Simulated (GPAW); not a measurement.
# Optical response of SnTe, part 2 of 2

Aim: the dielectric function of SnTe, and the optical constants that follow from it. The cell comes from an older database entry, whose edges can differ from later determinations, mostly by under a per cent.

GPAW 26.7.0; DFT, PBE, plane-wave PAW (GPAW data sets), scalar-relativistic, RPA, optical limit.

So far. Step 2 (Ground state): The gap, 0.11 eV, is so small that the occupations stay smeared, and the carriers that the smearing makes get a Drude term.

The database entry behind the starting cell differs from later determinations by our own check (about 0.3 % short), so it need not match the best structure at ambient conditions.

## Step 4: Dielectric function, RPA (continued)

Values under 1 per cm are given as 1; sum at mesh points, not converged in k. The absorption coefficient, E ∥ x by photon energy:

| photon energy (eV) | absorption coefficient, E ∥ x (1/cm) |
| --- | --- |
| 1.99 | 1.3e6 |
| 3.98 | 1.2e6 |
| 6.02 | 1.0e6 |
| 8.03 | 1.4e6 |
| 10.03 | 1.2e6 |
| 12.02 | 9.6e5 |
| 14.04 | 6.4e5 |
| 16.03 | 4.1e5 |
| 18.05 | 3.3e5 |
| 20.06 | 2.6e5 |

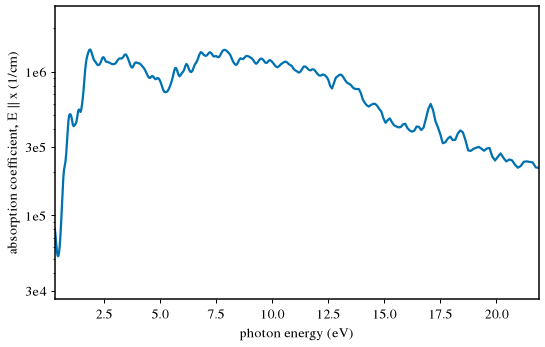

Absorption coefficient, E ∥ x, plotted against photon energy.

The Im ε, E ∥ x has structure finer than the step of the table below, so its rows give means over 1 eV, whole bins alone (the curve runs from 0.305 to 21.9 eV). Peaks (eV: height): without local fields 0.9: 86.3, 1.7: 102; with local fields 0.9: 80.5, 1.7: 93.9.

Sum at mesh points, not converged in k. The Im ε, E ∥ x by photon energy; means over each step:

| photon energy (eV) | without local fields | with local fields |
| --- | --- | --- |
| 1 | 53.1 | 49.3 |
| 2 | 48.3 | 46.6 |
| 3 | 11.8 | 11.8 |
| 4 | 3.53 | 3.50 |
| 5 | 3.25 | 2.64 |
| 6 | 5.32 | 3.92 |
| 7 | 4.29 | 3.62 |
| 8 | 2.29 | 2.02 |
| 9 | 1.58 | 1.47 |
| 10 | 1.04 | 1.04 |
| 11 | 0.748 | 0.785 |
| 12 | 0.549 | 0.587 |
| 13 | 0.491 | 0.502 |
| 14 | 0.356 | 0.333 |
| 15 | 0.317 | 0.284 |
| 16 | 0.279 | 0.279 |
| 17 | 0.221 | 0.324 |
| 18 | 0.156 | 0.240 |
| 19 | 0.133 | 0.207 |
| 20 | 0.119 | 0.184 |
| 21 | 0.107 | 0.167 |

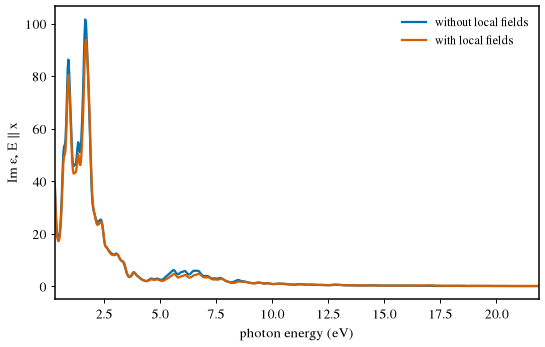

Im ε, E ∥ x, plotted against photon energy.

The reflectivity at normal incidence, E ∥ x has structure finer than the step of the table below, so its rows give means over 1 eV, whole bins alone (the curve runs from 0.305 to 21.9 eV). Peaks (eV: height): 1.9: 81.4, 3.6: 82.9, 8.1: 60.9, 9.1: 52.7, 13.2: 40.4.

Sum at mesh points, not converged in k. Table of reflectivity at normal incidence, E ∥ x by photon energy; means over each step:

| photon energy (eV) | reflectivity at normal incidence, E ∥ x (%) |
| --- | --- |
| 1 | 64.6 |
| 2 | 75.1 |
| 3 | 73.1 |
| 4 | 75.4 |
| 5 | 47.0 |
| 6 | 37.4 |
| 7 | 45.8 |
| 8 | 51.9 |
| 9 | 48.1 |
| 10 | 46.6 |
| 11 | 44.3 |
| 12 | 42.6 |
| 13 | 35.5 |
| 14 | 31.9 |
| 15 | 19.9 |
| 16 | 10.7 |
| 17 | 9.09 |
| 18 | 6.56 |
| 19 | 4.93 |
| 20 | 3.38 |
| 21 | 2.15 |

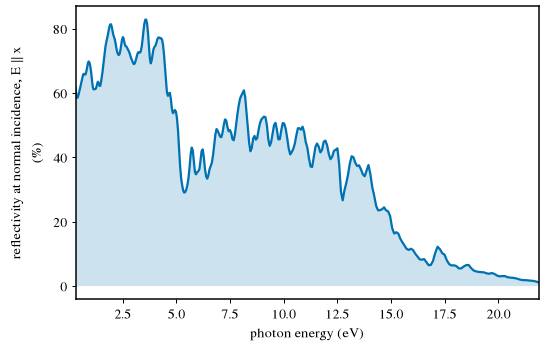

Reflectivity at normal incidence, E ∥ x against photon energy.

The loss function −Im 1/ε at q → 0, E ∥ x has structure finer than the step of the table below, so its rows give means over 1 eV, whole bins alone (the curve runs from 0.305 to 21.9 eV). Peaks (eV: height): 12.7: 1.78, 15.0: 3.70, 17.2: 2.19.

Sum at mesh points, not converged in k. Loss function −Im 1/ε at q → 0, E ∥ x against energy loss; means over each step:

| energy loss (eV) | loss function −Im 1/ε at q → 0, E ∥ x |
| --- | --- |
| 1 | 0.0119 |
| 2 | 0.0176 |
| 3 | 0.0366 |
| 4 | 0.0575 |
| 5 | 0.227 |
| 6 | 0.227 |
| 7 | 0.193 |
| 8 | 0.239 |
| 9 | 0.334 |
| 10 | 0.466 |
| 11 | 0.660 |
| 12 | 0.960 |
| 13 | 1.49 |
| 14 | 2.69 |
| 15 | 3.14 |
| 16 | 2.05 |
| 17 | 1.74 |
| 18 | 1.30 |
| 19 | 0.960 |
| 20 | 0.673 |
| 21 | 0.468 |

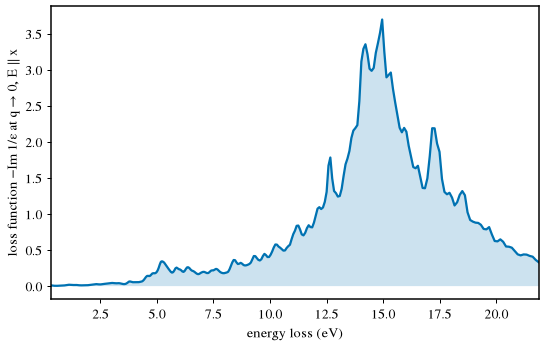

Loss function −Im 1/ε at q → 0, E ∥ x, plotted against energy loss.

From ε follow the optical constants at some laser and lamp lines:

| wavelength (nm) | n | k | R (%) | 1/α |
| --- | --- | --- | --- | --- |
| 1064 | 6.04 | 3.560 | 61.2 | 24 nm |
| 532 | 2.51 | 4.844 | 71.9 | 8.7 nm |
| 450 | 1.56 | 4.120 | 73.4 | 8.7 nm |
| 405 | 1.62 | 3.773 | 69.3 | 8.5 nm |
| 308 | 0.68 | 2.809 | 74.8 | 8.7 nm |
| 248 | 0.66 | 1.702 | 53.4 | 12 nm |
| 193 | 1.20 | 1.548 | 33.6 | 9.9 nm |

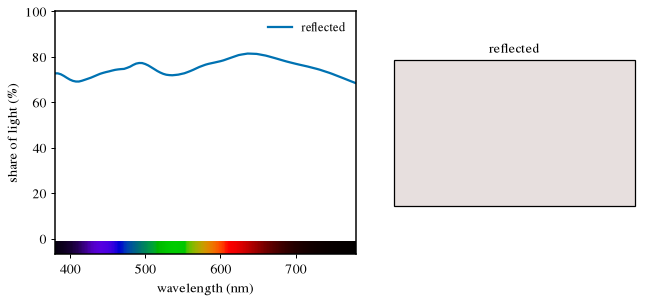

Light reflected across the visible range, with the colour that it makes of daylight (sRGB).

A polished face would reflect 75 % of daylight and look light grey (CIE x = 0.319, y = 0.330 under D65).

## Step 5: Results

```json
{"centre of weight of the strongest loss peak in the window, first axis": "14.8 eV"}
```

**Reading.** At this level (PBE, RPA) SnTe is a semimetal or has a tiny gap, with few carriers whose number hangs on mesh and smearing,. The mesh is too coarse to trust the carriers' weight, the reflectivity or the colour to better than tens of per cent. A polished face would reflect 75 % of daylight and look light grey (CIE x = 0.319, y = 0.330 under D65). The carriers' damping of 0.1 eV is typed, not computed; it shapes the response at the lowest energies. Spin-orbit coupling is left out although heavy atoms are present. The gap is so small that the smearing puts carriers across it; at a true gap they would be absent, and excitons are missing too. GPAW's carrier term has the form −ωp²/(ω + i·rate)², which damps like twice the rate and fails at low energy, so the curves leave the lowest energies out. The sum runs over mesh points 0.17 Å⁻¹ apart with no interpolation, so peaks are partly noise of the mesh, and the Drude plasma energy, a sum over the Fermi surface, isn't converged.

Measured cost of the runs behind these results (GPAW, PBE, SnTe, 2 atoms, cutoff 500 eV), all on 1 thread of Arm Neoverse V2, shared host:

| run | k-mesh | local-field cutoff | wall time |
| --- | --- | --- | --- |
| SCF | 6×6×6 | – | 6 s |
| states at fixed density | 10×10×10 | – | 80 s |
| dielectric function | 10×10×10 | 60 eV | 14 s |

Each time is that of one step. Some steps read the files of earlier runs, which need not all be listed here.

[Machine, clock and banner lines and Python warnings are left out of the logs.]

[Logs are printed without paths, hosts, clocks, repeated set-up lines and the standing remarks that a program may print on its own settings, such as how far it seeks lower states.]

[Hosts, paths, dates, database ids (printed as entryN), source tags and the programs' standing remarks are cut or masked in the printed files.]
